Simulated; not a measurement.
# ZrTi2Si2: a trial structure relaxed

Aim: relax a trial structure of ZrTi2Si2 and see where it ends.

Method: DFT PBE, scalar-relativistic, plane waves, PAW.

### Step 1. The structure to begin with

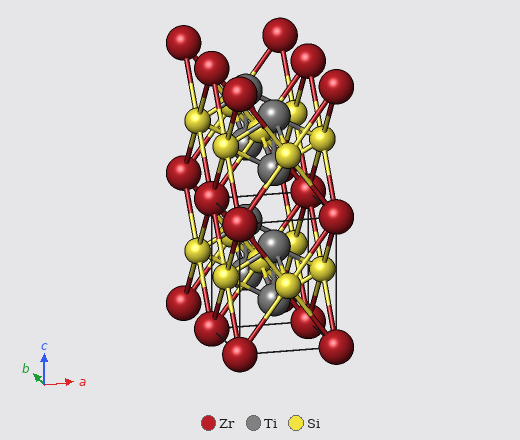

The starting structure, seen slightly off an axis (zirconium red, titanium grey, silicon yellow). 1×2×2 cells are drawn. Atoms on the faces are drawn again on the opposite ones.

Coordinates:

```
CELL_PARAMETERS angstrom
3.81895 0.00000 0.00000
0.00000 3.81895 0.00000
0.00000 0.00000 5.13157
ATOMIC_POSITIONS crystal
Zr 0.00000 0.00000 0.00000
Ti 0.50000 0.50000 0.70532
Ti 0.50000 0.50000 0.29468
Si 0.50000 0.00000 0.50000
Si 0.00000 0.50000 0.50000
```

A structure generator made this guess: species swapped into a database cell of BaP2Pd2 (P4/mmm, No. 123), with Zr on the Ba sites, Ti on the P sites and Si on the Pd sites. Lengths come from tabulated atomic sizes and are only a guess.

### Step 2. Probe: one point on a coarse mesh

input.yaml

```yaml
crystal:
  lattice:
    - [3.81894653, 0.0, 0.0]
    - [0.0, 3.81894653, 0.0]
    - [0.0, 0.0, 5.13156836]
  atoms:
    - { symbol: Zr, position: [0.0, 0.0, 0.0] }
    - { symbol: Ti, position: [0.5, 0.5, 0.70531934] }
    - { symbol: Ti, position: [0.5, 0.5, 0.29468066] }
    - { symbol: Si, position: [0.5, 0.0, 0.5] }
    - { symbol: Si, position: [0.0, 0.5, 0.5] }
basis:
  ecutwfc: 420
kpoints:
  mp_grid: { grid: [4, 4, 4] }
hamiltonian:
  xc: pbe
scf:
  occupations: { method: gaussian, width: 0.1 }
  lower_state_search: "off"
output:
  forces: true
  stress: true
  eigenvalues: true
```

The run is started by

```
dft run input.yaml --threads 1 --pin off --max-ram 2560MiB --backend cpu --events-out ev --progress --plain --runs-dir out
```

What it wrote, cut to the lines that bear on the results:

```text
Warning: RAYON_NUM_THREADS=1 ignored (pool sized by the plan → 1); use --threads N
[...]
Pseudopotentials: kind: paw
Pseudopotential: Zr, paw, valence charge 12, recommended cutoff 420 eV (normal), Zr.paw
Pseudopotential: Ti, paw, valence charge 12, recommended cutoff 420 eV (normal), Ti.paw
Pseudopotential: Si, paw, valence charge 4, recommended cutoff 420 eV (normal), Si.paw
Functional definition: PBE
[...]
Crystal: 5 atoms, lattice volume = 74.841 Å³
Basis set: ecut = 420 eV, 1489 PW (Γ), exchange–correlation on 54×54×72 points (8 copies of the dense FFT grid, shifted against one another)
Bands: 27, of which v1, the nominal top of the filled ones, is band 22 counted from 1 (21 counted from 0)
Symmetry: 16 space group operations
[...]
SCF converged after 7 iterations
Free energy (F): -10450.055059 eV
[...]
E sigma→0 (E₀):  -10450.040919 eV
Entropy (-TS):   -0.028280 eV (-5.656 meV/atom)
Fermi energy:    14.591692 eV
[...]
--- Forces (eV/Å), atoms counted from 1 ---
  atom   1  Zr     0.00000000     0.00000000     0.00000000
  atom   2  Ti     0.00000000     0.00000000    10.30420873
  atom   3  Ti     0.00000000     0.00000000   -10.30420873
  atom   4  Si    -0.00000000     0.00000000     0.00000000
  atom   5  Si    -0.00000000     0.00000000     0.00000000
[...]
--- Stress (GPa, compression-positive) ---
       50.738331       0.000000       0.000000
        0.000000      50.738331       0.000000
        0.000000       0.000000      50.129600
  P = ⅓ Tr σ = 50.5354 GPa (505.354 kbar)
--- Band table (eV; the first three rows and the last of 18) ---
[... band rows left out ...]
[...]
```

Run time: 2.8 s. Hardware: 1 thread of Arm Neoverse V1, shared host; peak memory 0.35 GiB.

Read-out: pressure 50.5 GPa, largest force 10.30 eV/Å, gap on this mesh none (metal). A guess like this is first relaxed loosely on the coarse mesh.

### Step 3. Rough relaxation on the coarse mesh

input.yaml: that of step 2 with these lines changed.

```diff
@@ -24 +24,6 @@
   eigenvalues: true
+relax:
+  adjacent_minimum: "off"
+  f_tol: 0.04
+  max_steps: 70
+  cell: { stress_tol: 0.4 }
```

The run is started by

```
dft run input.yaml --threads 1 --pin off --max-ram 2560MiB --backend cpu --events-out ev --progress --plain --runs-dir out
```

What it wrote:

```text
Warning: RAYON_NUM_THREADS=1 ignored (pool sized by the plan → 1); use --threads N
Engine: dft, aarch64-unknown-linux-gnu
[... 5 set-up lines as earlier in the session ...]
  parameter kappa = 0.804
  parameter beta = 0.06672455060314922
  exchange = pbe_x(kappa = kappa, mu = beta*pi^2/3)
  correlation = pbe_c(beta = beta)
Crystal: 5 atoms, lattice volume = 74.841 Å³
Basis set: ecut = 420 eV, 1489 PW (Γ), exchange–correlation on 54×54×72 points (8 copies of the dense FFT grid, shifted against one another)
Bands: 27, of which v1, the nominal top of the filled ones, is band 22 counted from 1 (21 counted from 0)
[... 1 set-up line as earlier in the session ...]
Space group: P4/mmm (ITA 123), of the structure as read, at distance tolerance 4.2e-5 Å
k-points: 18 of 64
Non-local potential: Zr, projectors of the file, l = 0: 3, l = 1: 2, l = 2: 2, l = 3: 2
Non-local potential: Ti, projectors of the file, l = 0: 3, l = 1: 2, l = 2: 3, l = 3: 1
Non-local potential: Si, projectors of the file, l = 0: 2, l = 1: 2, l = 2: 2
PAW form: soft (Blöchl's): semilocal exchange-correlation on the pseudo side does not see the compensation charge
PAW one-centre angular grid: Zr, 590 points (default); XC on 64 Gauss nodes
PAW one-centre angular grid: Ti, 590 points (default); XC on 64 Gauss nodes
PAW one-centre angular grid: Si, 110 points (default); XC on 64 Gauss nodes
Initial density: superposition of atomic densities (neutral atoms: chi_scale 0, normalization atom), corrected by the library's trained network
Initial wavefunctions: pseudopotential atomic-orbital guess
Functional: x = pbe(κ = 0.804, μ = 0.2195149727645171), c = pbe(β = 0.06672455060314922)
SCF iter   1: F=—  HF=-10450.135090 eV  |F-HF|=—  |Δ(HF+E_count)|=         —  Δρ=1.69e-2  dr2=3.22e-1  ethr=1.77e-3  ⟨swp⟩=5.4  Hψ=2051  notcnv=0
preconditioner: auto → Kerker (q_TF=auto, 2.497 Å⁻¹)  [metal: Δε(μ)=0.070 eV  Ē_g=4.899 eV  σ=0.100 eV  W_gap=0.38  n_scr=20 (ndim 8)  ℏωp=19.2 eV  f_vac=0.000  D(μ)=4.33/eV (n_scr^D=36)]
SCF iter   2: F=—  HF=-10450.080263 eV  |F-HF|=—  |Δ(HF+E_count)|=   5.48e-2  Δρ=8.71e-3  dr2=1.11e-1  ethr=7.31e-4  ⟨swp⟩=1.9  Hψ=682  notcnv=0  defer=1
SCF iter   3: F=—  HF=-10450.055791 eV  |F-HF|=—  |Δ(HF+E_count)|=   2.45e-2  Δρ=1.82e-3  dr2=3.62e-3  ethr=2.51e-4  ⟨swp⟩=2.1  Hψ=661  notcnv=0  defer=1
SCF iter   4: F=—  HF=-10450.055079 eV  |F-HF|=—  |Δ(HF+E_count)|=   7.12e-4  Δρ=6.02e-4  dr2=3.84e-4  ethr=8.22e-6  ⟨swp⟩=2.3  Hψ=655  notcnv=0  defer=1
SCF iter   5: F=—  HF=-10450.055011 eV  |F-HF|=—  |Δ(HF+E_count)|=   6.77e-5  Δρ=1.43e-4  dr2=1.57e-5  ethr=8.73e-7  ⟨swp⟩=2.0  Hψ=654  notcnv=0  defer=1
SCF iter   6: F=—  HF=-10450.055059 eV  |F-HF|=—  |Δ(HF+E_count)|=   4.74e-5  Δρ=3.87e-5  dr2=8.44e-7  ethr=3.58e-8  ⟨swp⟩=2.3  Hψ=768  notcnv=0  defer=1
SCF iter   7: F=-10450.055059 eV  HF=-10450.055059 eV  |F-HF|=1.49e-8  |Δ(HF+E_count)|=   6.06e-8  Δρ=8.67e-6  dr2=5.00e-8  ethr=2.27e-10  ⟨swp⟩=5.2  Hψ=2073  notcnv=0
SCF 1 converged in 7 iterations: F = -10450.055059 eV  dr2 = 5.00e-8
relax step   1: F+E_penalty+E_count = -10450.05505880 eV  Δ(F+E_penalty+E_count) = +0.000e0 eV  max|allowed force component| = 1.030e1 eV/Å  Δτ_max = 0.0000 Å  P = +50.535 GPa  Ω = 74.841 Å³  (7 SCF iters, dr2 threshold 1.00e-7 eV, accepted)
Crystal: 5 atoms, lattice volume = 83.941 Å³
Basis set: ecut = 420 eV, 1617 PW (Γ), exchange–correlation on 54×54×72 points (8 copies of the dense FFT grid, shifted against one another)
Initial density: handed on by an earlier stage of this run
Initial wavefunctions: those handed on with the density
SCF iter   1: F=—  HF=-10454.264591 eV  |F-HF|=—  |Δ(HF+E_count)|=         —  Δρ=5.29e-2  dr2=7.51e0  ethr=3.10e-3  ⟨swp⟩=8.3  Hψ=2120  notcnv=0
preconditioner: auto → Kerker (q_TF=auto, 2.450 Å⁻¹)  [metal: Δε(μ)=0.034 eV  Ē_g=4.351 eV  σ=0.100 eV  W_gap=0.19  n_scr=20 (ndim 8)  ℏωp=18.1 eV  f_vac=0.000  D(μ)=5.75/eV (n_scr^D=64)]
SCF iter   2: F=—  HF=-10453.627069 eV  |F-HF|=—  |Δ(HF+E_count)|=   6.38e-1  Δρ=2.12e-2  dr2=1.45e0  ethr=3.10e-3  ⟨swp⟩=2.8  Hψ=769  notcnv=0
SCF iter   3: F=—  HF=-10453.463339 eV  |F-HF|=—  |Δ(HF+E_count)|=   1.64e-1  Δρ=4.51e-3  dr2=1.44e-2  ethr=3.10e-3  ⟨swp⟩=2.2  Hψ=672  notcnv=0
SCF iter   4: F=—  HF=-10453.463068 eV  |F-HF|=—  |Δ(HF+E_count)|=   2.71e-4  Δρ=1.23e-3  dr2=1.44e-3  ethr=3.28e-5  ⟨swp⟩=2.1  Hψ=772  notcnv=0
SCF iter   5: F=—  HF=-10453.462920 eV  |F-HF|=—  |Δ(HF+E_count)|=   1.48e-4  Δρ=2.93e-4  dr2=8.41e-5  ethr=3.27e-6  ⟨swp⟩=2.4  Hψ=682  notcnv=0
SCF iter   6: F=—  HF=-10453.462927 eV  |F-HF|=—  |Δ(HF+E_count)|=   7.23e-6  Δρ=8.71e-5  dr2=7.21e-6  ethr=1.91e-7  ⟨swp⟩=1.9  Hψ=590  notcnv=0
SCF iter   7: F=—  HF=-10453.462928 eV  |F-HF|=—  |Δ(HF+E_count)|=   8.47e-7  Δρ=2.56e-5  dr2=6.62e-7  ethr=1.64e-8  ⟨swp⟩=2.4  Hψ=707  notcnv=0
SCF iter   8: F=-10453.462928 eV  HF=-10453.462928 eV  |F-HF|=1.35e-8  |Δ(HF+E_count)|=   5.31e-8  Δρ=5.85e-6  dr2=2.62e-8  ethr=1.14e-9  ⟨swp⟩=5.7  Hψ=2027  notcnv=0
SCF 2 converged in 8 iterations: F = -10453.462928 eV  dr2 = 2.62e-8
relax step   2: F+E_penalty+E_count = -10453.46292819 eV  Δ(F+E_penalty+E_count) = -3.408e0 eV  max|allowed force component| = 5.732e0 eV/Å  Δτ_max = 0.0966 Å  P = +19.328 GPa  Ω = 83.941 Å³  energy of the carried Pulay correction = -2.224e-3 eV  (8 SCF iters, dr2 threshold 5.00e-7 eV, accepted)
Crystal: 5 atoms, lattice volume = 86.044 Å³
Basis set: ecut = 420 eV, 1651 PW (Γ), exchange–correlation on 54×54×72 points (8 copies of the dense FFT grid, shifted against one another)
SCF iter   1: F=—  HF=-10455.925414 eV  |F-HF|=—  |Δ(HF+E_count)|=         —  Δρ=3.70e-2  dr2=4.44e0  ethr=3.10e-3  ⟨swp⟩=8.4  Hψ=2422  notcnv=0
preconditioner: auto → Kerker (q_TF=auto, 2.440 Å⁻¹)  [metal: Δε(μ)=0.018 eV  Ē_g=4.243 eV  σ=0.100 eV  W_gap=0.10  n_scr=20 (ndim 8)  ℏωp=17.9 eV  f_vac=0.000  D(μ)=4.90/eV (n_scr^D=40)]
SCF iter   2: F=—  HF=-10455.455526 eV  |F-HF|=—  |Δ(HF+E_count)|=   4.70e-1  Δρ=1.89e-2  dr2=1.33e0  ethr=3.10e-3  ⟨swp⟩=2.3  Hψ=734  notcnv=0  defer=3
SCF iter   3: F=—  HF=-10455.229790 eV  |F-HF|=—  |Δ(HF+E_count)|=   2.26e-1  Δρ=2.93e-3  dr2=1.64e-2  ethr=3.03e-3  ⟨swp⟩=2.2  Hψ=736  notcnv=0  defer=3
SCF iter   4: F=—  HF=-10455.226410 eV  |F-HF|=—  |Δ(HF+E_count)|=   3.38e-3  Δρ=8.18e-4  dr2=6.96e-4  ethr=3.72e-5  ⟨swp⟩=2.3  Hψ=799  notcnv=0  defer=4
SCF iter   5: F=—  HF=-10455.226274 eV  |F-HF|=—  |Δ(HF+E_count)|=   1.36e-4  Δρ=1.99e-4  dr2=4.60e-5  ethr=1.58e-6  ⟨swp⟩=2.0  Hψ=648  notcnv=0  defer=4
SCF iter   6: F=—  HF=-10455.226182 eV  |F-HF|=—  |Δ(HF+E_count)|=   9.21e-5  Δρ=4.91e-5  dr2=2.69e-6  ethr=1.05e-7  ⟨swp⟩=2.1  Hψ=655  notcnv=0  defer=4
SCF iter   7: F=-10455.226181 eV  HF=-10455.226181 eV  |F-HF|=2.76e-8  |Δ(HF+E_count)|=   3.73e-7  Δρ=1.24e-5  dr2=1.42e-7  ethr=1.14e-9  ⟨swp⟩=7.7  Hψ=2287  notcnv=0
the search or the solves at the SCF's close seem to have found levels that the self-consistency loop had missed (the run counts 1). By its estimate they hold under 1e-12 electrons; where the run keeps them, the occupations were computed again with them
SCF 3 converged in 7 iterations: F = -10455.226181 eV  dr2 = 1.42e-7
relax step   3: F+E_penalty+E_count = -10455.22618141 eV  Δ(F+E_penalty+E_count) = -1.763e0 eV  max|allowed force component| = 1.500e0 eV/Å  Δτ_max = 0.1905 Å  P = +4.697 GPa  Ω = 86.044 Å³  energy of the carried Pulay correction = -2.702e-3 eV  (7 SCF iters, dr2 threshold 5.00e-7 eV, accepted)
[... 12 lines left out ...]
relax step   4: F+E_penalty+E_count = -10455.62887462 eV  Δ(F+E_penalty+E_count) = -4.027e-1 eV  max|allowed force component| = 1.746e-1 eV/Å  Δτ_max = 0.0692 Å  P = +0.656 GPa  Ω = 86.947 Å³  energy of the carried Pulay correction = -2.904e-3 eV  (7 SCF iters, dr2 threshold 5.00e-7 eV, accepted)
[... 11 lines left out ...]
relax step   5: F+E_penalty+E_count = -10455.74824668 eV  Δ(F+E_penalty+E_count) = -1.194e-1 eV  max|allowed force component| = 5.171e-3 eV/Å  Δτ_max = 0.0074 Å  P = -1.043 GPa  Ω = 88.113 Å³  energy of the carried Pulay correction = -3.161e-3 eV  (6 SCF iters, dr2 threshold 5.00e-7 eV, accepted)
[... 12 lines left out ...]
relax step   6: F+E_penalty+E_count = -10455.75355050 eV  Δ(F+E_penalty+E_count) = -5.304e-3 eV  max|allowed force component| = 1.004e-1 eV/Å  Δτ_max = 0.0058 Å  P = -0.365 GPa  Ω = 87.439 Å³  energy of the carried Pulay correction = -3.013e-3 eV  (6 SCF iters, dr2 threshold 5.00e-7 eV, accepted)
[... 11 lines left out ...]
relax step   7: F+E_penalty+E_count = -10455.75431209 eV  Δ(F+E_penalty+E_count) = -7.616e-4 eV  max|allowed force component| = 5.295e-3 eV/Å  Δτ_max = 0.0044 Å  P = -0.040 GPa  Ω = 87.245 Å³  energy of the carried Pulay correction = -2.970e-3 eV  (6 SCF iters, dr2 threshold 5.00e-7 eV, accepted)
[... 12 lines left out ...]
relax step   8: F+E_penalty+E_count = -10455.77210260 eV  Δ(F+E_penalty+E_count) = -1.779e-2 eV  max|allowed force component| = 1.750e-3 eV/Å  Δτ_max = 0.0000 Å  P = +0.297 GPa  Ω = 87.245 Å³  stress off target by 7.53e-1 GPa  SCF on the basis re-selected at this cell (its energy is not comparable with the rows above)  (6 SCF iters)
[... 13 lines left out ...]
relax step   9: F+E_penalty+E_count = -10455.77290926 eV  Δ(F+E_penalty+E_count) = -8.067e-4 eV  max|allowed force component| = 2.042e-2 eV/Å  Δτ_max = 0.0017 Å  P = -0.063 GPa  Ω = 87.541 Å³  energy of the carried Pulay correction = -4.343e-5 eV  (6 SCF iters, dr2 threshold 5.00e-7 eV, accepted)
iter 1 solved again at ethr=1.39e-7 eV; its pass at ethr=3.10e-3 eV (dr2=6.12e-5 eV) is discarded
SCF iter   1: F=—  HF=-10455.772815 eV  |F-HF|=—  |Δ(HF+E_count)|=         —  Δρ=3.83e-5  dr2=3.53e-8  ethr=1.39e-7  ⟨swp⟩=3.2  Hψ=3525  notcnv=0
preconditioner: auto → Kerker (q_TF=auto, 2.433 Å⁻¹)  [metal: Δε(μ)=0.054 eV  Ē_g=4.472 eV  σ=0.100 eV  W_gap=0.30  n_scr=20 (ndim 8)  ℏωp=17.7 eV  f_vac=0.000  D(μ)=3.04/eV (n_scr^D=20)]
SCF iter   2: F=—  HF=-10455.772952 eV  |F-HF|=—  |Δ(HF+E_count)|=   1.37e-4  Δρ=1.94e-5  dr2=1.05e-8  ethr=8.03e-11  ⟨swp⟩=2.2  Hψ=894  notcnv=0
iter 3 did not close the SCF: its close was put off for the readings that it lacked (scf_convergence_deferred on its scf_iter line)
SCF iter   3: F=-10455.772953 eV  HF=-10455.772953 eV  |F-HF|=8.35e-8  |Δ(HF+E_count)|=   9.94e-7  Δρ=5.44e-6  dr2=1.02e-9  ethr=2.39e-11  ⟨swp⟩=1.8  Hψ=524  notcnv=0
iter 4 did not close the SCF: its close was put off for the readings that it lacked (scf_convergence_deferred on its scf_iter line)
SCF iter   4: F=-10455.772953 eV  HF=-10455.772953 eV  |F-HF|=9.09e-12  |Δ(HF+E_count)|=   8.37e-8  Δρ=2.75e-7  dr2=8.08e-11  ethr=2.32e-12  ⟨swp⟩=2.3  Hψ=601  notcnv=0
iter 5 did not close the SCF: its close was put off for the readings that it lacked (scf_convergence_deferred on its scf_iter line)
SCF iter   5: F=-10455.772953 eV  HF=-10455.772953 eV  |F-HF|=7.28e-12  |Δ(HF+E_count)|=  2.18e-11  Δρ=1.16e-7  dr2=1.56e-11  ethr=1.00e-12  ⟨swp⟩=1.0  Hψ=486  notcnv=0
iter 6 did not close the SCF: its close was put off for the readings that it lacked (scf_convergence_deferred on its scf_iter line)
SCF iter   6: F=-10455.772953 eV  HF=-10455.772953 eV  |F-HF|=1.82e-12  |Δ(HF+E_count)|=  5.46e-12  Δρ=2.48e-8  dr2=8.44e-13  ethr=1.00e-12  ⟨swp⟩=1.0  Hψ=486  notcnv=0
SCF iter   7: F=-10455.772953 eV  HF=-10455.772953 eV  |F-HF|=0.00e0  |Δ(HF+E_count)|=  5.46e-12  Δρ=7.63e-9  dr2=6.77e-14  ethr=1.00e-12  ⟨swp⟩=1.0  Hψ=1044  notcnv=0
SCF 10 converged in 7 iterations: F = -10455.772953 eV  dr2 = 6.77e-14
relax step  10: F+E_penalty+E_count = -10455.77295297 eV  Δ(F+E_penalty+E_count) = -4.370e-5 eV  max|allowed force component| = 2.045e-2 eV/Å  Δτ_max = 0.0000 Å  P = -0.064 GPa  Ω = 87.541 Å³  stress off target by 8.14e-2 GPa  SCF on the basis re-selected at this cell (its energy is not comparable with the rows above)  (7 SCF iters)
basis re-selected at this cell: Δ(F+E_penalty+E_count) = -4.370e-5 eV, ΔP = -0.001 GPa vs the last step (what re-selecting the basis moved, of the pressure what is left beyond the Pulay correction that the steps carried, after the strain that the cell walked since its last selection, with what the two solves' SCF thresholds leave and, on support functions, any second-order correction that the steps lacked; it is no measure of the basis error at this ecutwfc). This SCF's stress stands 8.14e-2 GPa from its target on what of the cell is left free (relax.cell.stress_tol is 4.00e-1 GPa) and its largest allowed force component is 2.05e-2 eV/Å (relax.f_tol is 4.00e-2 eV/Å): within both
SCF converged after 7 iterations
Free energy (F): -10455.772953 eV
Harris-Foulkes:  -10455.772953 eV  (|F-HF|=0.00e0)
Internal energy: -10455.757746 eV  (E = F + TS)
E sigma→0 (E₀):  -10455.765349 eV
Entropy (-TS):   -0.015207 eV (-3.041 meV/atom)
Fermi energy:    12.264727 eV
--- Per-component energies (eV) ---
  E_band       = -403.081482
  E_kinetic    = 962.974173
  E_local      = -2770.471526  (includes V_loc(G=0)·N_el)
  E_nonlocal   = 147.994488
  E_hartree    = 1108.162236
  E_xc         = -469.311188
  E_vxc        = -531.506620  (∫ρ·V_xc dr)
  E_paw        = -6075.387709  (= ΣΔE_a)
  E_vpaw       = -428.396746  (= ΣTr[D̂ρ^β])
  E_aug_tail   = 0.000271  (compensation charges beyond the density's cutoff)
  E_ewald      = -3359.718491
  E_smearing   = -0.015207  (= −TS)
  E_closure    = 0.000000  (closes the sum)
  Σ components = -10455.772953   (vs F -10455.772953, Δ=0.00e0)
--- Forces (eV/Å), atoms counted from 1 ---
  atom   1  Zr     0.00000000     0.00000000     0.00000000
  atom   2  Ti    -0.00000000     0.00000000     0.02045396
  atom   3  Ti     0.00000000     0.00000000    -0.02045396
  atom   4  Si     0.00000000    -0.00000000     0.00000000
  atom   5  Si    -0.00000000     0.00000000     0.00000000
  max |Σ_I F_I| component: 3.16e-30 eV/Å
--- Stress (GPa, compression-positive) ---
       -0.055624       0.000000       0.000000
        0.000000      -0.055624       0.000000
        0.000000       0.000000      -0.081414
  P = ⅓ Tr σ = -0.0642 GPa (-0.642 kbar)
--- Band table (eV; the first three rows and the last of 18) ---
  k-point 0: bands = ["-44.1660", "-44.1120", "-36.6147", "-20.6883", "-20.4764", "-20.4764", "-20.4218", "-20.4218", "-20.2630", "-14.7921", "-14.5094", "-14.5094", "1.2131", "7.9011", "7.9786", "8.9531", "8.9960", "8.9960", "10.4949", "10.9575", "12.1444", "12.2991", "13.4991", "13.4991", "13.8106", "13.8106", "13.8615"]
  k-point 1: bands = ["-44.1629", "-44.1152", "-36.6147", "-20.6515", "-20.4722", "-20.4722", "-20.4260", "-20.4260", "-20.3019", "-14.7926", "-14.5094", "-14.5094", "1.2977", "7.0071", "8.1481", "9.0281", "9.0281", "9.9733", "10.1544", "10.7749", "12.2304", "12.9618", "12.9618", "13.3115", "13.5078", "13.5078", "13.6473"]
  k-point 2: bands = ["-44.1593", "-44.1188", "-36.6147", "-20.6038", "-20.4670", "-20.4670", "-20.4313", "-20.4313", "-20.3516", "-14.7931", "-14.5094", "-14.5094", "1.3884", "6.4935", "8.4113", "9.0611", "9.0611", "9.5380", "10.5389", "11.2406", "12.3396", "12.7019", "12.7019", "13.3774", "13.3774", "13.4273", "13.9180"]
  k-point 17: bands = ["-44.1567", "-44.1162", "-36.6063", "-20.6006", "-20.4945", "-20.4945", "-20.4564", "-20.4564", "-20.3431", "-14.7775", "-14.5825", "-14.5825", "4.8107", "4.8107", "6.8061", "7.0970", "10.4545", "10.5015", "10.7525", "10.7525", "11.9318", "11.9318", "12.2846", "12.2846", "13.5584", "13.8394", "13.9560"]
--- Relaxed structure (8 steps of the walk, 8 accepted, 2 SCFs on fresh bases) ---
  F+E_penalty+E_count = -10455.77295297 eV   max|allowed force component| = 2.045e-2 eV/Å   (the final SCF, on the basis selected at the relaxed cell)
  cell:  # Å, volume = 87.5413 Å³
    - [3.8373171973329843, 3.1633675397721395e-33, 0.0]
    - [3.86149003130806e-33, 3.8373171973329843, 0.0]
    - [0.0, 0.0, 5.945078801480409]
  atoms:
    - { symbol: Zr, position: [-2.2812112357106328e-35, 9.770991130504962e-36, -1.047953061961763e-18] }
    - { symbol: Ti, position: [0.5000000000000001, 0.5000000000000001, 0.7732720548377542] }
    - { symbol: Ti, position: [0.5000000000000001, 0.5000000000000001, 0.2267279451622461] }
    - { symbol: Si, position: [0.5000000000000001, -1.0716570917328011e-35, 0.5000000000000001] }
    - { symbol: Si, position: [4.6219151996755545e-34, 0.5000000000000001, 0.5000000000000001] }
```

It took 29 s on 1 thread of Arm Neoverse V1, shared host; peak memory 0.38 GiB.

The steps of the relaxation:

| step | E - E(step 1) (eV/cell) | largest force component (eV/Å) | pressure (GPa) | volume (Å³) |
| --- | --- | --- | --- | --- |
| 1 | 0.0000 | 10.3042 | 50.54 | 74.84 |
| 2 | -3.4079 | 5.7322 | 19.33 | 83.94 |
| 3 | -5.1711 | 1.4999 | 4.70 | 86.04 |
| 4 | -5.5738 | 0.1746 | 0.66 | 86.95 |
| 5 | -5.6932 | 0.0052 | -1.04 | 88.11 |
| 6 | -5.6985 | 0.1004 | -0.36 | 87.44 |
| 7 | -5.6993 | 0.0053 | -0.04 | 87.24 |
| 8 | -5.7170 | 0.0018 | 0.30 | 87.24 |
| 9 | -5.7178 | 0.0204 | -0.06 | 87.54 |
| 10 | -5.7179 | 0.0205 | -0.06 | 87.54 |

Step 1 is the start. Steps 8, 10 each repeat the geometry before them on a plane-wave basis chosen anew, so the energy can jump there without any move.

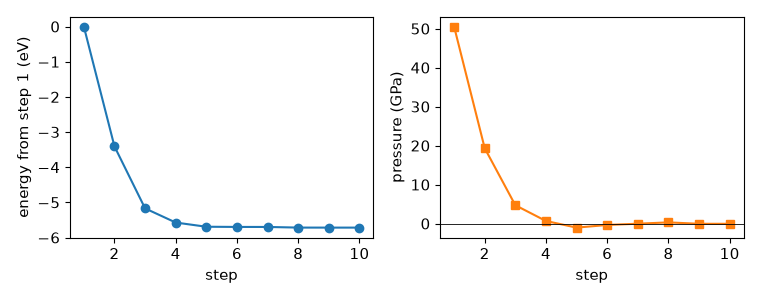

Energy and pressure along the relaxation.

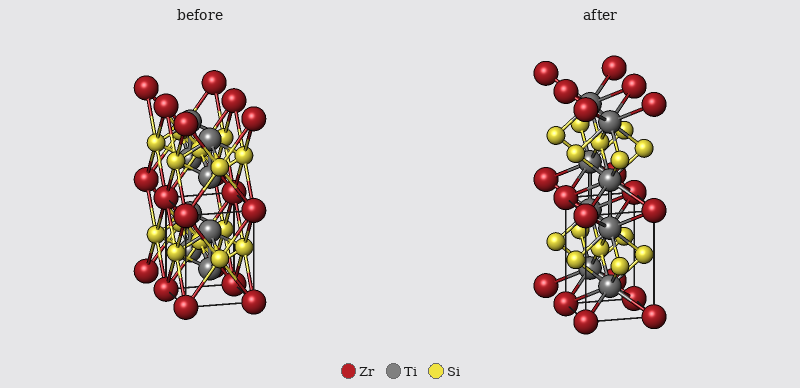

Before and after, at one scale.

|  | before | after | change |
| --- | --- | --- | --- |
| a (Å) | 3.819 | 3.837 | +0.5 % |
| b (Å) | 3.819 | 3.837 | +0.5 % |
| c (Å) | 5.132 | 5.945 | +15.9 % |
| volume (Å³/atom) | 14.97 | 17.51 | +17.0 % |
| shortest distance (Å) | 2.107 | 2.514 | +19.3 % |
| space group (0.01 Å) | P4/mmm | P4/mmm | same |

The run keeps the 16 symmetry operations of the start, so it could not have lowered the symmetry.

(Continued in part 2 of 2.)
